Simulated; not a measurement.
**Charge state +1 of V_Cl in AgCl (Fm-3m)**

How does the lattice of AgCl (Fm-3m) respond to V_Cl at charge +1, and which states lie at the filling edge? The model is a cell of 54 host atoms with 1 Cl taken out.

Program: an electronic-structure code. Level of theory: plane-wave PAW DFT, r2SCAN; relaxation and single points of a defect supercell at fixed charge in a uniform background. Results are calculated unless marked as measured.

## 1. The structure

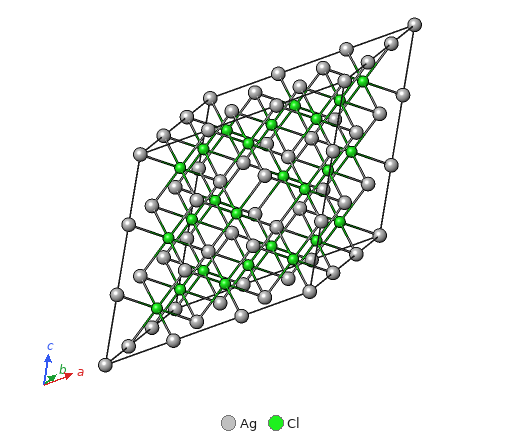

The cell as given, slightly off an axis (silver light grey, chlorine green). Bonds to atoms that aren't drawn are left out. Some periodic images of atoms are drawn too.

The cell holds 53 atoms: 27 Ag and 26 Cl. Cell: a = 11.763 Å, b = 11.763 Å, c = 11.763 Å, α = 60.0°, β = 60.0°, γ = 60.0°. It derives from AgCl (space group Fm-3m). Nearest the centre at fractional (0.500, 0.500, 0.500): Ag46 at 2.77 Å, Ag50 at 2.77 Å, Ag34 at 2.77 Å, Ag28 at 2.77 Å, Ag44 at 2.77 Å, Ag32 at 2.77 Å, Cl10 at 3.92 Å, Cl22 at 3.92 Å. The cell carries charge +1.

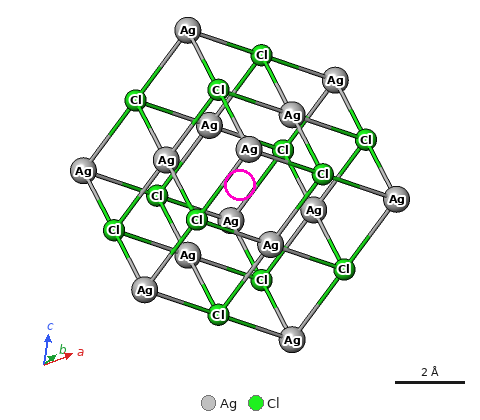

The atoms within 5 Å of the centre. A ring marks the centre wherever it is empty.

As a file:

```xyz
53
Lattice="0.0000 8.3180 8.3180 8.3180 0.0000 8.3180 8.3180 8.3180 0.0000" Properties=species:S:1:pos:R:3 pbc="T T T"
Ag    0.0000    0.0000    0.0000
Cl    2.7727    2.7727    2.7727
Ag    2.7727    2.7727    0.0000
Cl    5.5453    5.5453    2.7727
Ag    5.5453    5.5453    0.0000
Cl    8.3180    8.3180    2.7727
Ag    2.7727    0.0000    2.7727
Cl    5.5453    2.7727    5.5453
Ag    5.5453    2.7727    2.7727
Cl    8.3180    5.5453    5.5453
Ag    8.3180    5.5453    2.7727
Cl   11.0907    8.3180    5.5453
Ag    5.5453    0.0000    5.5453
Cl    8.3180    2.7727    8.3180
Ag    8.3180    2.7727    5.5453
Cl   11.0907    5.5453    8.3180
Ag   11.0907    5.5453    5.5453
Cl   13.8633    8.3180    8.3180
Ag    0.0000    2.7727    2.7727
Cl    2.7727    5.5453    5.5453
Ag    2.7727    5.5453    2.7727
Cl    5.5453    8.3180    5.5453
Ag    5.5453    8.3180    2.7727
Cl    8.3180   11.0907    5.5453
Ag    2.7727    2.7727    5.5453
Cl    5.5453    5.5453    8.3180
Ag    5.5453    5.5453    5.5453
Ag    8.3180    8.3180    5.5453
Cl   11.0907   11.0907    8.3180
Ag    5.5453    2.7727    8.3180
Cl    8.3180    5.5453   11.0907
Ag    8.3180    5.5453    8.3180
Cl   11.0907    8.3180   11.0907
Ag   11.0907    8.3180    8.3180
Cl   13.8633   11.0907   11.0907
Ag    0.0000    5.5453    5.5453
Cl    2.7727    8.3180    8.3180
Ag    2.7727    8.3180    5.5453
Cl    5.5453   11.0907    8.3180
Ag    5.5453   11.0907    5.5453
Cl    8.3180   13.8633    8.3180
Ag    2.7727    5.5453    8.3180
Cl    5.5453    8.3180   11.0907
Ag    5.5453    8.3180    8.3180
Cl    8.3180   11.0907   11.0907
Ag    8.3180   11.0907    8.3180
Cl   11.0907   13.8633   11.0907
Ag    5.5453    5.5453   11.0907
Cl    8.3180    8.3180   13.8633
Ag    8.3180    8.3180   11.0907
Cl   11.0907   11.0907   13.8633
Ag   11.0907   11.0907   11.0907
Cl   13.8633   13.8633   13.8633
```

Screening for the image-charge correction: ε∞ = 5.33, ε0 = 16.41, computed on the host (DFPT, PBEsol, on the r2SCAN cell), and a cell off the functional's own equilibrium shifts the ionic part.

The cell's shortest repeat is 11.8 Å.

## 2. Geometry, r2SCAN

Each atom starts 0.05 Å or so off its site in a random direction: a symmetric start keeps its symmetry, and would miss off-centre moves and Jahn–Teller distortions. Forces are taken at one point at (¼, ¼, ¼). The cell holds 1 electron fewer than the neutral one, with a uniform background that keeps it neutral on the whole.

The input, qp1.relax/input.yaml:

```yaml
crystal:
  lattice:
    - [0.0, 2.772663, 2.772663]
    - [2.772663, 0.0, 2.772663]
    - [2.772663, 2.772663, 0.0]
  atoms:
    - { symbol: Ag, position: [0.0, 0.0, 0.0] }
    - { symbol: Cl, position: [0.5, 0.5, 0.5] }
  supercell: [3, 3, 3]
  defects: [{ vacancy: 27 }]
total_charge: 1
basis:
  ecutwfc: 500
  xc_grid: 2
hamiltonian:
  xc: r2scan
  pseudopotentials: { kind: paw, paw: { folder: soft_1 } }
kpoints:
  mp_grid: { grid: [1, 1, 1], shift: [0.25, 0.25, 0.25] }
scf:
  occupations: { method: fixed }
  max_iter: 60
output:
  forces: true
  charged_corrections: { epsilon: 5.33, static_epsilon: 16.41 }
relax:
  f_tol: 0.02
  max_steps: 80
  random_displacement: { amplitude: 0.05, seed: 5567 }
checkpoint:
  write: "../qp1.relax.run"
  compress: false
  write_wavefunctions: true
  write_every: 100000
```

Command:

```console
dft run input.yaml --threads 4 --pin off --max-ram 15073MiB --backend cpu --events-out ev --progress --plain --runs-dir out
```

Numbers of over 12 decimals in the logs are rounded to 6 here.

The log of the run:

```text
[... repeated set-up lines and file paths are left out, and long positions are rounded to six places ...]
Engine: dft, aarch64-unknown-linux-gnu
Pseudopotentials: kind: paw
Pseudopotential: Ag, paw, valence charge 19, recommended cutoff 500 eV (meta_gga), soft_1/Ag.paw
Pseudopotential: Cl, paw, valence charge 7, recommended cutoff 500 eV (meta_gga), soft_1/Cl.paw
Functional definition: r2SCAN
  parameter k0 = 0.174
  parameter k1 = 0.065
  parameter a1 = 4.9479
  exchange = r2scan_x(k0 = k0, k1 = k1, a1 = a1)
  correlation = r2scan_c
Crystal: 53 atoms, lattice volume = 1151.026 Å³
Basis set: ecut = 500 eV, 29123 PW (Γ), exchange–correlation on 180×180×180 points (8 copies of the dense FFT grid, shifted against one another)
Bands: 417, of which v1, the nominal top of the filled ones, is band 347 counted from 1 (346 counted from 0)
Symmetry: 1 space group operations
k-points: 1
Non-local potential: Ag, projectors of the file, l = 0: 3, l = 1: 2, l = 2: 2, l = 3: 1
Non-local potential: Cl, projectors of the file, l = 0: 2, l = 1: 2, l = 2: 1
PAW form: soft (Blöchl's): semilocal exchange-correlation on the pseudo side does not see the compensation charge
PAW frozen core: Ag, regenerated for the run's functional (the file was generated under x = pbe(κ = 0.804, μ = 0.219515), c = pbe(β = 0.066725))
PAW frozen core: Cl, regenerated for the run's functional (the file was generated under x = pbe(κ = 0.804, μ = 0.219515), c = pbe(β = 0.066725))
PAW one-centre angular grid: Ag, 590 points (default); XC on 160 Gauss nodes
PAW one-centre angular grid: Cl, 302 points (default); XC on 160 Gauss nodes
Initial density: superposition of atomic densities (chi_scale 0.1, normalization cell, long waves kept (reshape's long-wave potential 0.24 eV rms))
Initial wavefunctions: pseudopotential atomic-orbital guess
Functional: x = r2scan, c = r2scan; τ floored in thin density (d = 2e-4 eV/Å³)
SCF iter   1: F=—  HF=-233538.974317 eV  |F-HF|=—  |Δ(HF+E_count)|=         —  Δρ=6.67e-2  dr2=6.19e1  dr2_τ=8.02e-1  ethr=3.10e-3  ⟨swp⟩=5.0  Hψ=1113  notcnv=0  defer=68
preconditioner: auto → Resta (q_TF=auto, 2.508 Å⁻¹)  ε∞=5.6  [insulator: Δε(μ)=1.405 eV  Ē_g=11.164 eV  n_scr=330 (ndim 8)  ℏωp=23.9 eV  f_vac=0.023  ε∞_Penn≈5.6]
SCF iter   2: F=—  HF=-233519.766288 eV  |F-HF|=—  |Δ(HF+E_count)|=    1.92e1  Δρ=1.81e-2  dr2=4.61e0  dr2_τ=7.11e-1  ethr=3.10e-3  ⟨swp⟩=3.0  Hψ=790  notcnv=0  defer=68
SCF iter   3: F=—  HF=-233519.028437 eV  |F-HF|=—  |Δ(HF+E_count)|=   7.38e-1  Δρ=7.83e-3  dr2=4.41e-1  dr2_τ=2.17e-2  ethr=6.64e-4  ⟨swp⟩=3.0  Hψ=604  notcnv=0  defer=68
SCF iter   4: F=—  HF=-233519.105491 eV  |F-HF|=—  |Δ(HF+E_count)|=   7.71e-2  Δρ=1.68e-3  dr2=2.46e-2  dr2_τ=2.99e-3  ethr=6.36e-5  ⟨swp⟩=3.0  Hψ=569  notcnv=0  defer=68
SCF iter   5: F=—  HF=-233519.108955 eV  |F-HF|=—  |Δ(HF+E_count)|=   3.46e-3  Δρ=4.04e-4  dr2=2.11e-3  dr2_τ=1.48e-4  ethr=3.54e-6  ⟨swp⟩=2.0  Hψ=699  notcnv=0  defer=68
SCF iter   6: F=—  HF=-233519.112160 eV  |F-HF|=—  |Δ(HF+E_count)|=   3.21e-3  Δρ=1.47e-4  dr2=2.17e-4  dr2_τ=1.58e-5  ethr=3.04e-7  ⟨swp⟩=2.0  Hψ=708  notcnv=0  defer=68
SCF iter   7: F=—  HF=-233519.112181 eV  |F-HF|=—  |Δ(HF+E_count)|=   2.13e-5  Δρ=6.53e-5  dr2=3.68e-5  dr2_τ=3.60e-6  ethr=3.12e-8  ⟨swp⟩=2.0  Hψ=699  notcnv=0  defer=68
SCF iter   8: F=-233519.112175 eV  HF=-233519.112174 eV  |F-HF|=5.28e-7  |Δ(HF+E_count)|=   6.79e-6  Δρ=1.01e-5  dr2=1.38e-6  dr2_τ=6.38e-8  ethr=1.44e-9  ⟨swp⟩=4.0  Hψ=1328  notcnv=0
SCF 1 converged in 8 iterations: F = -233519.112175 eV  dr2 = 1.38e-6
  greatest PAW one-centre occupation: 1.002 electrons in one spin orbital (limit 2), on the Ag atom at site 31 (counted from 0), in its partial waves of l = 0
relax step   1: F+E_penalty+E_count = -233519.11217501 eV  Δ(F+E_penalty+E_count) = +0.000e0 eV  max|allowed force component| = 4.162e-1 eV/Å  Δτ_max = 0.0000 Å  (8 SCF iters, dr2 threshold 1.00e-5 eV, accepted)
[... the SCF cycles and remarks between the steps are left out from here to the last step ...]
relax step   2: F+E_penalty+E_count = -233519.41843464 eV  Δ(F+E_penalty+E_count) = -3.063e-1 eV  max|allowed force component| = 7.334e-2 eV/Å  Δτ_max = 0.1162 Å  (7 SCF iters, dr2 threshold 1.08e-5 eV, accepted)
SCF iter   1: F=—  HF=-233518.174430 eV  |F-HF|=—  |Δ(HF+E_count)|=         —  Δρ=3.32e-3  dr2=1.38e-1  dr2_τ=2.29e0  ethr=1.36e-4  ⟨swp⟩=5.0  Hψ=1043  notcnv=0  defer=68
SCF iter   2: F=—  HF=-233519.441856 eV  |F-HF|=—  |Δ(HF+E_count)|=    1.27e0  Δρ=1.18e-3  dr2=1.10e-2  dr2_τ=1.61e-3  ethr=1.99e-5  ⟨swp⟩=3.0  Hψ=814  notcnv=0  defer=68
SCF iter   3: F=—  HF=-233519.440896 eV  |F-HF|=—  |Δ(HF+E_count)|=   9.60e-4  Δρ=4.24e-4  dr2=9.07e-4  dr2_τ=2.21e-4  ethr=1.58e-6  ⟨swp⟩=2.0  Hψ=704  notcnv=0  defer=68
SCF iter   4: F=—  HF=-233519.441122 eV  |F-HF|=—  |Δ(HF+E_count)|=   2.26e-4  Δρ=1.57e-4  dr2=8.88e-5  dr2_τ=8.53e-6  ethr=1.31e-7  ⟨swp⟩=2.0  Hψ=700  notcnv=0  defer=68
SCF iter   5: F=—  HF=-233519.443684 eV  |F-HF|=—  |Δ(HF+E_count)|=   2.56e-3  Δρ=3.29e-5  dr2=1.23e-5  dr2_τ=1.09e-6  ethr=1.28e-8  ⟨swp⟩=2.0  Hψ=702  notcnv=0  defer=62
SCF iter   6: F=—  HF=-233519.443682 eV  |F-HF|=—  |Δ(HF+E_count)|=   1.81e-6  Δρ=9.64e-6  dr2=1.75e-6  dr2_τ=4.67e-8  ethr=1.77e-9  ⟨swp⟩=2.0  Hψ=702  notcnv=0  defer=62
SCF iter   7: F=-233519.443683 eV  HF=-233519.443683 eV  |F-HF|=3.03e-9  |Δ(HF+E_count)|=   3.42e-7  Δρ=2.21e-6  dr2=9.24e-8  dr2_τ=6.97e-9  ethr=1.44e-11  ⟨swp⟩=3.0  Hψ=1587  notcnv=0
SCF 3 converged in 7 iterations: F = -233519.443683 eV  dr2 = 9.24e-8
relax step   3: F+E_penalty+E_count = -233519.44368264 eV  Δ(F+E_penalty+E_count) = -2.525e-2 eV  max|allowed force component| = 6.120e-3 eV/Å  Δτ_max = 0.0415 Å  (7 SCF iters, accepted)
NSCF: frozen V_eff on 1 k-points
the band table was solved once a step of the walk had ended and its energy, with any forces and stress, was formed, with the checks that follow a solve (1670 applications of the Hamiltonian). They found nothing against the state; [...]
iter 1 solved again at ethr=1.34e-11 eV; its pass at ethr=3.10e-3 eV (dr2=9.29e-8 eV) is discarded
SCF iter   1: F=—  HF=-233519.443683 eV  |F-HF|=—  |Δ(HF+E_count)|=         —  Δρ=2.21e-6  dr2=9.24e-8  dr2_τ=6.98e-9  ethr=1.34e-11  ⟨swp⟩=1.0  Hψ=1158  notcnv=0
SCF iter   2: F=-233519.443683 eV  HF=-233519.443683 eV  |F-HF|=1.75e-9  |Δ(HF+E_count)|=   1.63e-8  Δρ=1.35e-6  dr2=4.55e-8  dr2_τ=6.44e-10  ethr=1.33e-11  ⟨swp⟩=3.0  Hψ=986  notcnv=0
SCF 4 converged in 2 iterations: F = -233519.443683 eV  dr2 = 4.55e-8
NSCF: frozen V_eff on 1 k-points
the band table was solved once a step of the walk had ended and its energy, with any forces and stress, was formed, with the checks that follow a solve (1163 applications of the Hamiltonian). They found nothing against the state; [...]
SCF converged after 2 iterations
Free energy (F): -233519.443683 eV
Harris-Foulkes:  -233519.443683 eV  (|F-HF|=1.75e-9)
Internal energy: -233519.443683 eV  (E = F + TS)
E sigma→0 (E₀):  -233519.443683 eV
Fermi energy:    7.488135 eV
--- Per-component energies (eV) ---
  E_band       = -10485.362196
  E_kinetic    = 16648.011018
  E_local      = -84396.241256  (includes V_loc(G=0)·N_el)
  E_nonlocal   = 1774.633719
  E_hartree    = 39182.878947
  E_xc         = -6712.668516
  E_vxc        = -9228.772342  (∫ρ·V_xc dr)
  E_paw        = -124829.418408  (= ΣΔE_a)
  E_vpaw       = -14246.557363  (= ΣTr[D̂ρ^β])
  E_aug_tail   = 0.004753  (compensation charges beyond the density's cutoff)
  E_vtau       = 597.801353  (kinetic-family band-sum trace: ∫τ·v_τ [+ j·A + Jᵃ·Aᵃ] dr)
  E_ewald      = -75169.346107
  E_core_change = -17.297833  (= ΣΔE_core)
  E_smearing   = -0.000000  (= −TS)
  E_closure    = -0.000000  (closes the sum)
  E_deformation_potential = 13.926044  (in the stress; not in F)
  Σ components = -233519.443683   (vs F -233519.443683, Δ=0.00e0)
--- Forces (eV/Å), atoms counted from 1 ---
  atom   1  Ag     0.00015877    -0.00013430    -0.00144248
  atom   2  Cl    -0.00108692     0.00238637    -0.00010948
  [... 7 atoms left out ...]
  atom  10  Cl    -0.00201047    -0.00211174     0.00097065
  [... 1 atom left out ...]
  atom  12  Cl     0.00106737     0.00240515    -0.00149545
  [... 3 atoms left out ...]
  atom  16  Cl     0.00161931    -0.00017763     0.00039285
  [... 5 atoms left out ...]
  atom  22  Cl    -0.00033330    -0.00018792     0.00084661
  [... 5 atoms left out ...]
  atom  28  Ag     0.00501606     0.00147375    -0.00416503
  [... 3 atoms left out ...]
  atom  32  Ag     0.00438480    -0.00242646     0.00314949
  [... 1 atom left out ...]
  atom  34  Ag     0.00224704    -0.00367677    -0.00606935
  [... 9 atoms left out ...]
  atom  44  Ag    -0.00122887     0.00317330     0.00410589
  [... 1 atom left out ...]
  atom  46  Ag    -0.00144487     0.00431176    -0.00190146
  [... 3 atoms left out ...]
  atom  50  Ag    -0.00126831    -0.00416531     0.00093282
  [... 3 atoms left out ...]
  max |Σ_I F_I| component: 3.19e-3 eV/Å
--- Charged-cell corrections in eV (Makov–Payne, q = +1.000 e, ε = 16.410) ---
  F (periodic)     = -233519.443683  (uncorrected; the corrections below are reported, never added to it)
  E_corr1          = +0.120918  (monopole, q²α_M/2εL)
  F Makov-Payne    = -233519.322765  (F + E_corr1; no measured alignment; for a localised charge, not one spread in a band: unchecked)
  no potential alignment in this run, which stands beside a crystal: run the host's input off dft write-host-input, and read the two finished runs by dft place-levels (neither reads a slab, a wire or a sheet, whose cell leaves a vacuum)
--- Band table (eV) ---
  k-point 0: bands = ["-84.7228", "-84.7218", "-84.7215", "-84.7211", [... 409 left out ...] "16.1495", "16.2649", "16.3209", "16.3222"]
--- Relaxed structure (3 steps of the walk, 3 accepted, 0 SCFs on fresh bases) ---
  F+E_penalty+E_count = -233519.44368264 eV   max|allowed force component| = 6.120e-3 eV/Å
  atoms:
    - { symbol: Ag, position: [0.000434, 0.000314, -0.000504] }
    - { symbol: Cl, position: [0.167234, 0.166114, 0.165508] }
    [... 7 atoms left out ...]
    - { symbol: Cl, position: [0.171033, 0.501024, 0.499805] }
    [... 1 atom left out ...]
    - { symbol: Cl, position: [0.175644, 0.500293, 0.823581] }
    [... 3 atoms left out ...]
    - { symbol: Cl, position: [0.174671, 0.825948, 0.499475] }
    [... 5 atoms left out ...]
    - { symbol: Cl, position: [0.499586, 0.176772, 0.499858] }
    [... 5 atoms left out ...]
    - { symbol: Ag, position: [0.331239, 0.332251, 0.668138] }
    [... 3 atoms left out ...]
    - { symbol: Ag, position: [0.330424, 0.669265, 0.331858] }
    [... 1 atom left out ...]
    - { symbol: Ag, position: [0.332077, 0.669647, 0.667935] }
    [... 9 atoms left out ...]
    - { symbol: Ag, position: [0.670384, 0.331454, 0.330711] }
    [... 1 atom left out ...]
    - { symbol: Ag, position: [0.667905, 0.330276, 0.669348] }
    [... 3 atoms left out ...]
    - { symbol: Ag, position: [0.668792, 0.669280, 0.330372] }
    [... 3 atoms left out ...]
```

Wall time 2.4 min (4 threads of Arm Neoverse V2, shared host); peak memory 3.9 GiB; 9.4 min of CPU time.

Step by step:

| step | energy less that of the first step (eV) | largest force component (eV/Å) |
| --- | --- | --- |
| 1 | 0.0000 | 0.4162 |
| 2 | -0.3063 | 0.0733 |
| 3 | -0.3315 | 0.0061 |

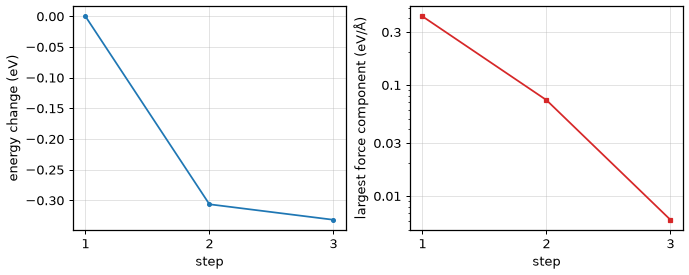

Energy and largest force along the relaxation.

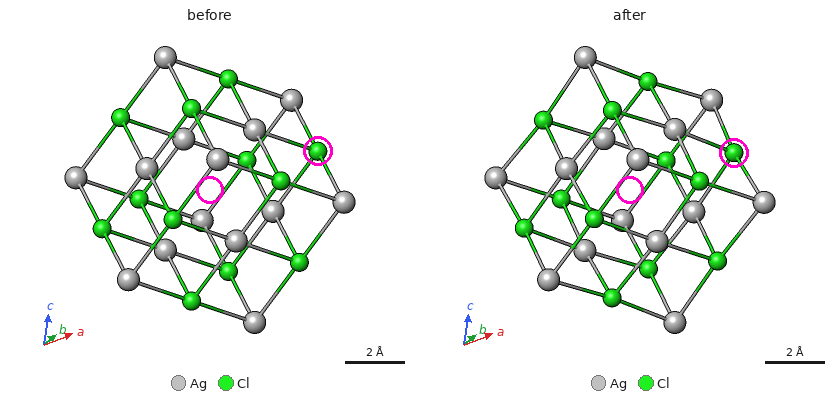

Before and after: the atoms that start within 5 Å of the centre. Cl45, which moves most, is ringed if it is among them. A ring with no atom in it marks the empty centre.

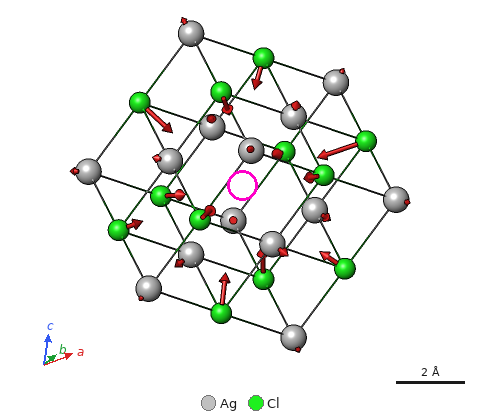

Displacements in the relaxation from the typed sites near the centre, exaggerated, the mean shift taken out; the longest in the cell stands for 0.13 Å. A ring marks the centre wherever it is empty.

The atoms that moved most (Å, from the sites as typed, ahead of the random displacement, the mean shift of all atoms taken out):

| atom | dx | dy | dz | length |
| --- | --- | --- | --- | --- |
| Cl45 | 0.001 | -0.090 | -0.094 | 0.130 |
| Cl22 | 0.081 | -0.004 | 0.077 | 0.112 |
| Cl12 | -0.080 | -0.006 | 0.074 | 0.109 |
| Cl26 | 0.078 | 0.066 | 0.000 | 0.102 |
| Cl31 | 0.005 | 0.079 | -0.057 | 0.098 |
| Cl16 | -0.067 | 0.063 | 0.002 | 0.092 |
| Cl24 | 0.001 | -0.050 | 0.061 | 0.079 |
| Cl29 | -0.049 | -0.057 | -0.007 | 0.075 |

The largest force component ends at 0.0061 eV/Å, within the tolerance of 0.02 eV/Å. The energy fell by 0.33 eV, counted from the randomly displaced start.

Neighbours of the ideal centre at the end:

| atom | distance (Å) |
| --- | --- |
| Ag28 | 2.799 |
| Ag46 | 2.805 |
| Ag34 | 2.808 |
| Ag32 | 2.809 |
| Ag44 | 2.810 |
| Ag50 | 2.812 |
| Cl45 | 3.793 |
| Cl22 | 3.806 |
| Cl12 | 3.811 |
| Cl26 | 3.819 |
| Cl31 | 3.827 |
| Cl16 | 3.831 |
| Cl24 | 3.839 |
| Cl29 | 3.847 |
| Cl39 | 3.853 |
| Cl43 | 3.857 |

[end of part 1 of 2]

[Logs are printed without paths, hosts, clocks, repeated set-up lines and the standing remarks that a program may print on its own settings, such as how far it seeks lower states.]

[Hosts, paths, dates, database ids (printed as entryN), source tags and the programs' standing remarks are cut or masked in the printed files.]

[A defect's name tells the site on which it was built; relaxed atoms can leave that site.]

[For some hosts the program warned that the k-mesh of the response run may be too coarse for force constants and the static dielectric constant; such warnings are not shown here.]
